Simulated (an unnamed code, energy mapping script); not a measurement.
# MnO in the rock-salt structure: J from the energies of magnetic orders

Aim: the exchange couplings of MnO in the rock-salt structure from the energies of a few collinear orders, and the ordering temperature that they give.

Program: the unnamed code. Level of theory: r²SCAN; plane waves, collinear spin, no spin–orbit coupling. Results are calculated unless marked as measured.

The experiments to compare with:

“Magnetic-order induced phonon splitting in MnO from far-infrared spectroscopy” (2007, arxiv:0707.0820) quotes from earlier work for MnO, rocksalt, paramagnetic (bulk crystal, 300 K): lattice constant a (cubic lattice constant) 0.44457 ± 2e-05 nm.

For MnO, rock salt (powder), “Magnetic structure determination from the magnetic pair distribution function (mPDF): ground state of MnO” (2014, arxiv:1410.6377) quotes earlier work: ordering temperature (Neel temperature) 118 K [literature value from earlier neutron diffraction studies, not measured on this sample].

In doubt: warnings of the run leave room for a lower electronic state (steps 2, 4), so energies may not be the lowest and differences between runs may mislead.

**1. The structure**

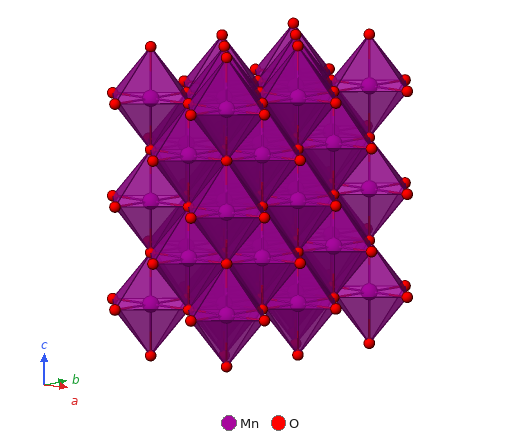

The cell as given, from a free direction (manganese purple, oxygen red). 1×2×2 cells are drawn. This picture shows the conventional cell, with its axes. Some periodic images of atoms are drawn too.

Structure file:

```cif
data_structure
_symmetry_space_group_name_H-M 'Fm-3m'
_symmetry_Int_Tables_number 225
_cell_length_a 4.5389
_cell_length_b 4.5389
_cell_length_c 4.5389
_cell_angle_alpha 90.000
_cell_angle_beta 90.000
_cell_angle_gamma 90.000
_cell_volume 93.51
loop_
_atom_site_label
_atom_site_type_symbol
_atom_site_symmetry_multiplicity
_atom_site_Wyckoff_symbol
_atom_site_fract_x
_atom_site_fract_y
_atom_site_fract_z
_atom_site_occupancy
Mn1 Mn 4 a 0.00000 0.00000 0.00000 1
O1 O 4 b 0.50000 0.00000 0.00000 1
```

This cell was built for the study (rocksalt prototype, lattice guessed from radii), not taken from an experiment; the compound need not form in this structure.

The cell was relaxed beforehand in the unnamed code under PBE with U = 4 eV on Mn d, ortho-atomic projectors, from parallel moments.

The meta-GGA has less self-interaction than a GGA and tends to give larger moments than a GGA does.

**2. Parallel start in cell A (4 atoms)**

The parallel order is the zero of energy for this cell and mesh.

File input.yaml:

```yaml
crystal:
  lattice:
    - [0.0, -2.269462111, -2.269462111]
    - [0.0, 2.269462111, -2.269462111]
    - [4.538924222, 0.0, 0.0]
  atoms:
    - { symbol: Mn, position: [0.5, 0.5, 0.5], spin: 4.5 }
    - { symbol: Mn, position: [0.0, 0.0, 0.0], spin: 4.5 }
    - { symbol: O, position: [0.5, 0.5, 0.0] }
    - { symbol: O, position: [0.0, 0.0, 0.5] }
magnetization:
  spin_polarized: true
kpoints:
  mp_grid: { grid: [11, 11, 8] }
hamiltonian:
  xc: r2scan
scf:
  occupations: { method: fermi_dirac, width: 0.05 }
output:
  eigenvalues: true
```

The run is started by

```console
$ dft run input.yaml --threads 4 --pin off --max-ram 8192MiB --backend cpu --events-out ev --progress --plain --runs-dir out
```

Numbers of over 12 decimals in the logs are rounded to 6 here.

Output:

```text
Engine: dft, aarch64-unknown-linux-gnu
Pseudopotentials: kind: paw
Pseudopotential: Mn, paw, valence charge 15, recommended cutoff 500 eV (meta_gga), Mn.paw
Pseudopotential: O, paw, valence charge 6, recommended cutoff 500 eV (meta_gga), O.paw
Functional definition: r2SCAN
  parameter k0 = 0.174
  parameter k1 = 0.065
  parameter a1 = 4.9479
  exchange = r2scan_x(k0 = k0, k1 = k1, a1 = a1)
  correlation = r2scan_c
Crystal: 4 atoms, lattice volume = 46.755 Å³
Basis set: ecut = 500 eV, 1197 PW (Γ), exchange–correlation on 96×96×144 points (64 copies of the dense FFT grid, shifted against one another)
Bands: 31, of which v1, the nominal top of the filled ones, is band 21 counted from 1 (20 counted from 0)
Symmetry: 32 space group operations
Space group: Fm-3m (ITA 225), of the structure as read, at distance tolerance 3.6e-5 Å
Magnetic group: BNS 225.116 (UNI 1618), of the structure as read, at distance tolerance 3.6e-5 Å
k-points: 105 of 968
Non-local potential: Mn, projectors of the file, l = 0: 3, l = 1: 2, l = 2: 3, l = 3: 1
Non-local potential: O, projectors of the file, l = 0: 2, l = 1: 2, l = 2: 1
PAW form: soft (Blöchl's): semilocal exchange-correlation on the pseudo side does not see the compensation charge
PAW frozen core: Mn, regenerated for the run's functional (the file was generated under x = pbe(κ = 0.804, μ = 0.219515), c = pbe(β = 0.066725))
PAW frozen core: O, regenerated for the run's functional (the file was generated under x = pbe(κ = 0.804, μ = 0.219515), c = pbe(β = 0.066725))
PAW one-centre angular grid: Mn, 590 points (default); XC on 160 Gauss nodes
PAW one-centre angular grid: O, 302 points (default); XC on 160 Gauss nodes
Initial density: superposition of atomic densities (chi_scale 0.1, normalization cell, long waves kept (reshape's long-wave potential 0.00 eV rms))
Starting moments: Σ|m| = 9 μB on 2 of 4 sites
Initial wavefunctions: pseudopotential atomic-orbital guess
Functional: x = r2scan, c = r2scan; τ floored in thin density (d = 2e-4 eV/Å³)
SCF iter   1: F=—  HF=-8947.908887 eV  |F-HF|=—  |Δ(HF+E_count)|=         —  Δρ=1.26e-1 (↑1.26e-1 ↓5.89e-2)  dr2=9.73e0  dr2_τ=2.85e-2  dr2_m=1.30e0  M=9.835 μB ∫|m|=9.835 μB  β_m=1.00  ethr=3.10e-3  ⟨swp⟩=4.6  Hψ=22048  notcnv=0
Mixer restart at iter 1: flushing history
preconditioner: auto → Kerker (q_TF=auto, 2.680 Å⁻¹)  [metal: Δε(μ)=0.008 eV  Ē_g=11.329 eV  σ=0.050 eV  W_gap=0.04  n_scr=14 (ndim 8)  ℏωp=27.7 eV  f_vac=0.000  D(μ)=1.16/eV (n_scr^D=6)]
spin=Collinear: Kerker preconditioning applied to the charge; magnetization (m = ρ↑ − ρ↓) channel mixes plain (no charge-response kernel on spin).
SCF iter   2: F=—  HF=-8946.732590 eV  |F-HF|=—  |Δ(HF+E_count)|=    1.18e0  Δρ=4.42e-2 (↑4.08e-2 ↓4.42e-2)  dr2=2.84e0  dr2_τ=5.38e-2  dr2_m=1.59e-2  M=9.988 μB ∫|m|=9.988 μB  β_m=1.00  ethr=3.10e-3  ⟨swp⟩=2.7  Hψ=14247  notcnv=0  defer=525  κ⁻¹=1.0e0(r=1)
SCF iter   3: F=—  HF=-8946.945409 eV  |F-HF|=—  |Δ(HF+E_count)|=   2.13e-1  Δρ=2.15e-2 (↑1.49e-2 ↓2.15e-2)  dr2=5.84e-1  dr2_τ=7.65e-3  dr2_m=1.28e-2  M=10.000 μB ∫|m|=10.000 μB  β_m=1.00  ethr=3.10e-3  ⟨swp⟩=2.9  Hψ=11971  notcnv=0  defer=524  κ⁻¹=6.9e-2(r=2)
SCF iter   4: F=—  HF=-8947.109706 eV  |F-HF|=—  |Δ(HF+E_count)|=   1.64e-1  Δρ=1.00e-2 (↑9.62e-3 ↓1.00e-2)  dr2=1.42e-1  dr2_τ=1.97e-3  dr2_m=1.31e-3  M=10.000 μB ∫|m|=10.000 μB  β_m=1.00  ethr=1.39e-3  ⟨swp⟩=2.6  Hψ=12828  notcnv=0  defer=522  κ⁻¹=5.1e-3(r=3)
SCF iter   5: F=—  HF=-8947.127185 eV  |F-HF|=—  |Δ(HF+E_count)|=         —  Δρ=4.67e-3 (↑4.57e-3 ↓4.67e-3)  dr2=2.46e-2  dr2_τ=5.14e-4  dr2_m=1.82e-4  M=10.000 μB ∫|m|=10.000 μB  β_m=1.00  ethr=3.39e-4  ⟨swp⟩=2.5  Hψ=12392  notcnv=0  defer=521
Mixer restart at iter 5: flushing history
SCF iter   6: F=—  HF=-8947.135876 eV  |F-HF|=—  |Δ(HF+E_count)|=   8.69e-3  Δρ=3.72e-3 (↑3.64e-3 ↓3.72e-3)  dr2=1.60e-2  dr2_τ=2.91e-4  dr2_m=3.54e-6  M=10.000 μB ∫|m|=10.000 μB  β_m=1.00  ethr=5.86e-5  ⟨swp⟩=1.6  Hψ=7680  notcnv=0  defer=521  κ⁻¹=1.0e0(r=1)
SCF iter   7: F=—  HF=-8947.150804 eV  |F-HF|=—  |Δ(HF+E_count)|=   1.49e-2  Δρ=1.01e-3 (↑1.01e-3 ↓7.68e-4)  dr2=7.95e-4  dr2_τ=2.65e-5  dr2_m=3.93e-5  M=10.000 μB ∫|m|=10.000 μB  β_m=1.00  ethr=3.80e-5  ⟨swp⟩=2.0  Hψ=12440  notcnv=0  defer=521  κ⁻¹=1.3e-2(r=2)
SCF iter   8: F=—  HF=-8947.151301 eV  |F-HF|=—  |Δ(HF+E_count)|=   4.97e-4  Δρ=5.59e-4 (↑5.59e-4 ↓5.06e-4)  dr2=2.34e-4  dr2_τ=1.06e-5  dr2_m=3.14e-6  M=10.000 μB ∫|m|=10.000 μB  β_m=1.00  ethr=1.89e-6  ⟨swp⟩=1.8  Hψ=8122  notcnv=0  defer=521  κ⁻¹=6.1e-3(r=3)
SCF iter   9: F=—  HF=-8947.151785 eV  |F-HF|=—  |Δ(HF+E_count)|=   4.83e-4  Δρ=2.83e-4 (↑2.74e-4 ↓2.83e-4)  dr2=4.54e-5  dr2_τ=2.23e-6  dr2_m=5.03e-6  M=10.000 μB ∫|m|=10.000 μB  β_m=1.00  ethr=5.57e-7  ⟨swp⟩=2.0  Hψ=11078  notcnv=0  defer=521  κ⁻¹=5.6e-4(r=4)
SCF iter  10: F=—  HF=-8947.151912 eV  |F-HF|=—  |Δ(HF+E_count)|=   1.28e-4  Δρ=1.72e-4 (↑1.53e-4 ↓1.72e-4)  dr2=2.33e-5  dr2_τ=6.03e-7  dr2_m=2.91e-7  M=10.000 μB ∫|m|=10.000 μB  β_m=1.00  ethr=1.08e-7  ⟨swp⟩=2.0  Hψ=10752  notcnv=0  defer=521  κ⁻¹=8.5e-5(r=5)
SCF iter  11: F=—  HF=-8947.151938 eV  |F-HF|=—  |Δ(HF+E_count)|=   2.54e-5  Δρ=5.58e-5 (↑5.58e-5 ↓4.54e-5)  dr2=3.09e-6  dr2_τ=5.32e-8  dr2_m=2.25e-7  M=10.000 μB ∫|m|=10.000 μB  β_m=1.00  ethr=5.54e-8  ⟨swp⟩=2.0  Hψ=10621  notcnv=0  defer=521  κ⁻¹=1.9e-5(r=6)
SCF iter  12: F=—  HF=-8947.151938 eV  |F-HF|=—  |Δ(HF+E_count)|=   4.08e-7  Δρ=1.46e-5 (↑1.16e-5 ↓1.46e-5)  dr2=1.83e-7  dr2_τ=5.14e-9  dr2_m=2.85e-9  M=10.000 μB ∫|m|=10.000 μB  β_m=1.00  ethr=7.35e-9  ⟨swp⟩=2.0  Hψ=9175  notcnv=0  defer=521  κ⁻¹=1.5e-5(r=7)
SCF iter  13: F=—  HF=-8947.151938 eV  |F-HF|=—  |Δ(HF+E_count)|=   2.88e-7  Δρ=1.09e-5 (↑1.09e-5 ↓1.03e-5)  dr2=8.12e-8  dr2_τ=3.17e-9  dr2_m=1.47e-10  M=10.000 μB ∫|m|=10.000 μB  β_m=1.00  ethr=4.37e-10  ⟨swp⟩=2.5  Hψ=9526  notcnv=0  defer=521  κ⁻¹=1.3e-6(r=8)
SCF iter  14: F=—  HF=-8947.151939 eV  |F-HF|=—  |Δ(HF+E_count)|=   3.42e-7  Δρ=5.97e-6 (↑5.51e-6 ↓5.97e-6)  dr2=2.46e-8  dr2_τ=9.73e-10  dr2_m=5.28e-10  M=10.000 μB ∫|m|=10.000 μB  β_m=1.00  ethr=1.93e-10  ⟨swp⟩=2.0  Hψ=10666  notcnv=0  defer=521  κ⁻¹=1.8e-7(r=8)
SCF iter  15: F=-8947.151939 eV  HF=-8947.151939 eV  |F-HF|=7.61e-9  |Δ(HF+E_count)|=   7.89e-8  Δρ=4.29e-6 (↑3.17e-6 ↓4.29e-6)  dr2=1.75e-8  dr2_τ=3.94e-10  dr2_m=2.32e-10  M=10.000 μB ∫|m|=10.000 μB  ethr=5.86e-11  ⟨swp⟩=5.7  Hψ=23212  notcnv=0
SCF 1 converged in 15 iterations: F = -8947.151939 eV  dr2 = 1.75e-8
  greatest PAW one-centre occupation: 1.006 electrons in one spin orbital (limit 2), on the Mn atom at site 1 (counted from 0), in its partial waves of l = 1
the search or the solves at the SCF's close seem to have found levels that the self-consistency loop had missed (the run counts 1). By its estimate they hold under 1e-12 electrons; where the run keeps them, the occupations were computed again with them
WARN: an SCF from antiferromagnetic starting moments (-4.61, 4.61, 0.00, 0.00 Bohr magnetons, atom by atom) was not made, by what the run has read of turns of its moments that order reads lower: the deck asks for what bars it, or types moments that do (magnetization.spin_polarized, in the input reference, names some of the keys), or the run goes by scf.lower_state_search: light, the default, which as a rule tries one only behind a close that has lost an order of both signs, or on which an open d or half-filled 4f shell of a PAW file has lost a moment that was set nearer to Hund's than to what is left; [rest of the remark cut]
this state was not tested for a lower state beside it, because the mixer in use, unlike msr1, does not test its closes by its own steps (another_mixer; see scf.mixing.algorithm and scf.lower_state_search)
SCF converged after 15 iterations
Magnetization: 10.0000 μB (26.0000 up, 16.0000 down)
Absolute magnetization: 10.0000 μB (∫|ρ↑−ρ↓|, with the PAW one-centre terms)
Spin contamination: 0.0098 ħ² per cell (⟨S²⟩ above its minimum at these occupations)
Per-site moments (μB) at R_I (Å): [(4.313133, 0.936153), (4.313133, 0.936153), (0.237581, 0.936153), (0.237581, 0.936153)]
Free energy (F): -8947.151939 eV
Harris-Foulkes:  -8947.151939 eV  (|F-HF|=7.61e-9)
Internal energy: -8947.151282 eV  (E = F + TS)
E sigma→0 (E₀):  -8947.151610 eV
Entropy (-TS):   -0.000657 eV (-0.164 meV/atom)
Fermi energy:    12.039960 eV
--- Per-component energies (eV) ---
  E_band       = -580.177637
  E_kinetic    = 946.752397
  E_local      = -4616.801734  (includes V_loc(G=0)·N_el)
  E_nonlocal   = 611.185372
  E_hartree    = 1850.660691
  E_xc         = -359.347717
  E_vxc        = -523.871249  (∫ρ·V_xc dr)
  E_paw        = -2960.339617  (= ΣΔE_a)
  E_vpaw       = -733.895465  (= ΣTr[D̂ρ^β])
  E_aug_tail   = 0.002101  (compensation charges beyond the density's cutoff)
  E_vtau       = 35.128545  (kinetic-family band-sum trace: ∫τ·v_τ [+ j·A + Jᵃ·Aᵃ] dr)
  E_ewald      = -4418.632808
  E_core_change = -0.629968  (= ΣΔE_core)
  E_smearing   = -0.000657  (= −TS)
  E_closure    = -0.000000  (closes the sum)
  Σ components = -8947.151939   (vs F -8947.151939, Δ=0.00e0)
--- Band table (eV; the first three rows and the last of 210) ---
  k-point 0 ↑: bands = [... 17 lower, 8.5546, 8.5546, 8.5546, 9.0071, 9.0072, 9.3616, 9.5276, 9.5276, ... 6 higher]
  k-point 1 ↑: bands = [... 17 lower, 8.5227, 8.9015, 8.9015, 9.0204, 9.3478, 9.5112, 9.5622, 9.5622, ... 6 higher]
  k-point 2 ↑: bands = [... 17 lower, 8.4321, 9.0581, 9.2385, 9.2385, 9.3087, 9.6364, 9.6364, 9.8567, ... 6 higher]
  k-point 104 ↓: bands = [... 17 lower, 14.5544, 14.5652, 14.5652, 15.4401, 15.4401, 15.7181, 15.7181, 16.2085, ... 6 higher]
```

It took 13 s on 4 threads of Arm Neoverse V2, shared host; peak memory 0.64 GiB; 49 s of CPU time.

The column dr2 measures how far the density is from self-consistency, as an energy; F and HF (Harris–Foulkes) agree once it is small.

Spin moment in the sphere by atom:

```tsv
atom	spin moment in the sphere (μB)
Mn1	4.31
Mn2	4.31
O3	0.24
O4	0.24
```

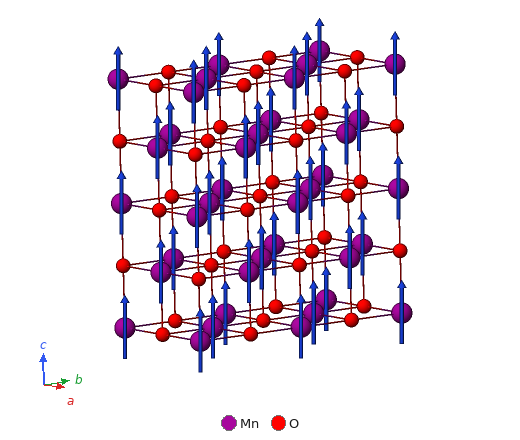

Spin moment in the sphere as arrows, the longest 4.31 μB. Up and down stand for the sign. Arrows give size and sign along the axis of quantisation, drawn up and down the page. 1×2×2 conventional cells are drawn. Some periodic images of atoms are drawn too.

The run ends ferromagnetic.

**3. Compensated +− start in cell A (4 atoms)**

This order reverses 8 of the 12 neighbours at 3.21 Å, 0 of the 6 neighbours at 4.54 Å and 16 of the 24 neighbours at 5.56 Å, counted for an average magnetic atom.

input.yaml, as its differences from that of step 2:

```diff
@@ -7,3 +7,3 @@
     - { symbol: Mn, position: [0.5, 0.5, 0.5], spin: 4.5 }
-    - { symbol: Mn, position: [0.0, 0.0, 0.0], spin: 4.5 }
+    - { symbol: Mn, position: [0.0, 0.0, 0.0], spin: -4.5 }
     - { symbol: O, position: [0.5, 0.5, 0.0] }
```

Output:

```text
[...]
Crystal: 4 atoms, lattice volume = 46.755 Å³
Basis set: ecut = 500 eV, 1197 PW (Γ), exchange–correlation on 96×96×144 points (64 copies of the dense FFT grid, shifted against one another)
Bands: 31, of which v1, the nominal top of the filled ones, is band 21 counted from 1 (20 counted from 0)
Symmetry: 16 space group operations
[...]
k-points: 105 of 968
[...]
Starting moments: Σ|m| = 9 μB on 2 of 4 sites
Starting magnetic order: antiferromagnet; a translation exchanges its spin sublattices: spin-degenerate at every k-point
[...]
SCF iter   1: F=—  HF=-8948.044511 eV  |F-HF|=—  |Δ(HF+E_count)|=         —  Δρ=9.67e-2 (↑9.67e-2 ↓9.67e-2)  dr2=9.54e0  dr2_τ=1.89e-2  dr2_m=1.20e0  M=0.000 μB ∫|m|=9.461 μB  β_m=0.30  ethr=3.10e-3  ⟨swp⟩=4.1  Hψ=11385  notcnv=0  defer=14
[...]
SCF iter  12: F=-8947.229873 eV  HF=-8947.229873 eV  |F-HF|=4.69e-9  |Δ(HF+E_count)|=   2.80e-8  Δρ=4.96e-6 (↑4.96e-6 ↓4.96e-6)  dr2=1.70e-8  dr2_τ=9.85e-10  dr2_m=6.20e-9  M=0.000 μB ∫|m|=9.637 μB  ethr=8.81e-11  ⟨swp⟩=6.9  Hψ=12614  notcnv=0
SCF 1 converged in 12 iterations: F = -8947.229873 eV  dr2 = 1.70e-8
[...]
SCF converged after 12 iterations
Magnetization: 0.0000 μB (21.0000 up, 21.0000 down)
Absolute magnetization: 9.6368 μB (∫|ρ↑−ρ↓|, with the PAW one-centre terms)
[...]
Per-site moments (μB) at R_I (Å): [(4.297489, 0.936153), (-4.297489, 0.936153), (-0.082580, 0.936153), (0.082580, 0.936153)]
Free energy (F): -8947.229873 eV
[...]
Internal energy: -8947.229818 eV  (E = F + TS)
E sigma→0 (E₀):  -8947.229845 eV
Entropy (-TS):   -0.000055 eV (-0.014 meV/atom)
Fermi energy:    12.236621 eV
[...]
--- Band table (eV; the first three rows and the last of 210) ---
  k-point 0 ↑: bands = [... 17 lower, 8.9202, 8.9202, 9.1041, 9.2229, 12.3926, 13.2321, 14.8431, 14.8431, ... 6 higher]
  k-point 1 ↑: bands = [... 17 lower, 9.1050, 9.1786, 9.1786, 9.5967, 12.7764, 13.2213, 14.8768, 14.8768, ... 6 higher]
  k-point 2 ↑: bands = [... 17 lower, 9.1071, 9.4597, 9.4597, 9.8936, 13.1949, 13.6506, 14.9278, 14.9587, ... 6 higher]
  k-point 104 ↓: bands = [... 17 lower, 9.3603, 9.4618, 9.5646, 10.8217, 14.4051, 14.4294, 15.3228, 15.6286, ... 6 higher]
```

Elapsed: 6.4 s, on 4 threads; peak memory 0.63 GiB; 24 s of CPU time.

Spin moment in the sphere by atom:

```tsv
atom	spin moment in the sphere (μB)
Mn1	4.30
Mn2	-4.30
O3	-0.08
O4	0.08
```

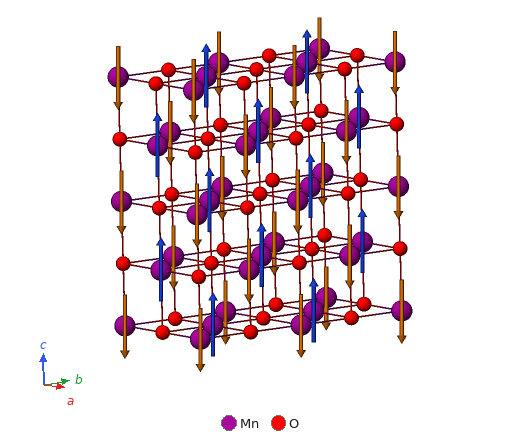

Spin moment in the sphere as arrows, the longest 4.30 μB. Up and down stand for the sign. Arrows give size and sign along the axis of quantisation, drawn up and down the page. The two directions have two colours. 1×2×2 conventional cells are drawn. Some periodic images of atoms are drawn too.

The run ends antiferromagnetic, 39.12 meV a magnetic atom below the parallel order of its cell.

**4. Order 3: parallel, cell B of 4 atoms**

A new cell needs its own zero of energy.

This run holds the same structure in another cell (c 4.539 → 5.559 Å, α 90.0 → 73.2°, β 90.0 → 73.2°, γ 90.0 → 60.0°).

input.yaml, the sections that differ from step 3:

```yaml
crystal:
  lattice:
    - [0.0, -2.269462111, -2.269462111]
    - [-2.269462111, 0.0, -2.269462111]
    - [2.269462111, 2.269462111, -4.538924222]
  atoms:
    - { symbol: Mn, position: [0.5, 0.5, 0.5], spin: 4.5 }
    - { symbol: Mn, position: [0.0, 0.0, 0.0], spin: 4.5 }
    - { symbol: O, position: [0.75, 0.75, 0.75] }
    - { symbol: O, position: [0.25, 0.25, 0.25] }
kpoints:
  mp_grid: { grid: [13, 13, 13] }
# magnetization, hamiltonian, scf, output: as in step 3
```

Output:

```text
[...]
Crystal: 4 atoms, lattice volume = 46.755 Å³
Basis set: ecut = 500 eV, 1189 PW (Γ), exchange–correlation on 96×96×180 points (64 copies of the dense FFT grid, shifted against one another)
Bands: 31, of which v1, the nominal top of the filled ones, is band 21 counted from 1 (20 counted from 0)
Symmetry: 24 space group operations
[...]
k-points: 231 of 2197
[...]
k-point 0 ↑: bands = [... 17 lower, 8.5545, 8.5545, 9.0071, 9.0071, 9.3028, 9.3028, 9.7973, 11.7132, ... 6 higher]
  k-point 1 ↑: bands = [... 17 lower, 8.6014, 8.7155, 9.1727, 9.1727, 9.2919, 9.2919, 9.7771, 11.8322, ... 6 higher]
  k-point 2 ↑: bands = [... 17 lower, 8.6366, 8.8290, 9.2600, 9.2600, 9.4750, 9.4750, 9.7197, 11.7763, ... 6 higher]
  k-point 230 ↓: bands = [... 17 lower, 14.2459, 15.1198, 15.2337, 15.4869, 15.5471, 15.6998, 15.7293, 16.3456, ... 6 higher]
[key lines of the parts left out:]
SCF converged after 15 iterations
Magnetization: 10.0000 μB (26.0000 up, 16.0000 down)
Free energy (F): -8947.151912 eV
Fermi energy:    12.033795 eV
```

It took 25 s on 4 threads; peak memory 0.92 GiB.

The run ends ferromagnetic. For each magnetic atom its energy differs from the parallel run of the first cell by 0.02 meV, an error that one common reference would have brought in.

**5. Run 4 (compensated +−; cell B, 4 atoms)**

This order reverses 6 of the 12 neighbours at 3.21 Å, 6 of the 6 neighbours at 4.54 Å and 12 of the 24 neighbours at 5.56 Å, counted for an average magnetic atom.

input.yaml, as its differences from that of step 4:

```diff
@@ -7,3 +7,3 @@
     - { symbol: Mn, position: [0.5, 0.5, 0.5], spin: 4.5 }
-    - { symbol: Mn, position: [0.0, 0.0, 0.0], spin: 4.5 }
+    - { symbol: Mn, position: [0.0, 0.0, 0.0], spin: -4.5 }
     - { symbol: O, position: [0.75, 0.75, 0.75] }
```

Output:

```text
[...]
Crystal: 4 atoms, lattice volume = 46.755 Å³
Basis set: ecut = 500 eV, 1189 PW (Γ), exchange–correlation on 96×96×180 points (64 copies of the dense FFT grid, shifted against one another)
Bands: 31, of which v1, the nominal top of the filled ones, is band 21 counted from 1 (20 counted from 0)
Symmetry: 12 space group operations
[...]
k-points: 231 of 2197
[...]
k-point 0 ↑: bands = [... 17 lower, 8.9262, 9.1836, 10.4725, 10.4725, 12.4766, 14.5950, 14.6529, 14.6529, ... 6 higher]
  k-point 1 ↑: bands = [... 17 lower, 8.9296, 9.2197, 10.5099, 10.5099, 12.5837, 14.5704, 14.6497, 14.6497, ... 6 higher]
  k-point 2 ↑: bands = [... 17 lower, 8.9361, 9.2654, 10.6071, 10.6071, 12.8728, 14.5060, 14.6409, 14.6409, ... 6 higher]
  k-point 230 ↓: bands = [... 17 lower, 9.4704, 9.5299, 10.6508, 10.7831, 14.7636, 14.7824, 15.1213, 15.8322, ... 6 higher]
[key lines of the parts left out:]
SCF converged after 12 iterations
Magnetization: 0.0000 μB (21.0000 up, 21.0000 down)
Free energy (F): -8947.308114 eV
Fermi energy:    11.835067 eV
```

Run time: 19 s. Hardware: 4 threads; peak memory 0.94 GiB.

The run ends antiferromagnetic, 78.27 meV a magnetic atom below the parallel order of its cell.

(Part 1 of 2 ends here.)

[Logs and program files are shortened in this print: banners, set-up blocks, solver, clock and traceback lines can be left out without a mark of their own.]

[Logs are printed without paths, hosts, clocks, repeated set-up lines and the standing remarks that a program may print on its own settings, such as how far it seeks lower states.]

[Hosts, paths, dates, database ids (printed as entryN), source tags and the programs' standing remarks are cut or masked in the printed files.]

[Where a cell is said to come from a database of computed structures, the database is the Materials Project.]
